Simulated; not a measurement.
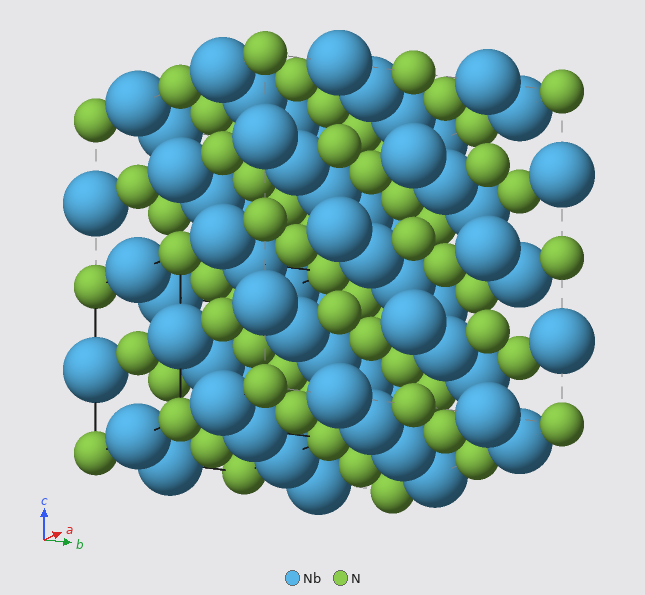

Spheres-only representation of a periodic structure, projected from a general direction. One conventional unit cell is drawn solid; the view covers 2×2×2 cells.

Give a description of the structure.

- The solid is NbN.
- The atoms follow space group Fm-3m (No. 225); the Bravais lattice is face-centred cubic.
- The structure is of the kind named rock salt (NaCl type).
- The cell comprises 4 formula units: 4 Nb, 4 N.
- Around each Nb lie six N in an octahedral arrangement. The coordination shell of N holds six Nb in an octahedral arrangement. Not all metal-metal contacts are counted.

It goes back to a structure as deposited in the Crystallography Open Database. The cell was then strained or its atoms displaced on purpose. The atoms were relaxed in a fixed cell with DFT, PBE, plane-wave PAW, scalar-relativistic, frozen cores.

At this level of theory the cell isn't at rest (compressed, at 14 GPa), so its distances can differ from those at equilibrium, the more so the softer the solid.

Cost: the run behind this (2 atoms in its input) needed 29 s of wall time on one thread of Intel Xeon at 2.5 GHz (Skylake/Cascade Lake), with a peak memory of 0.47 GiB. The host was shared, and the program was a development build.
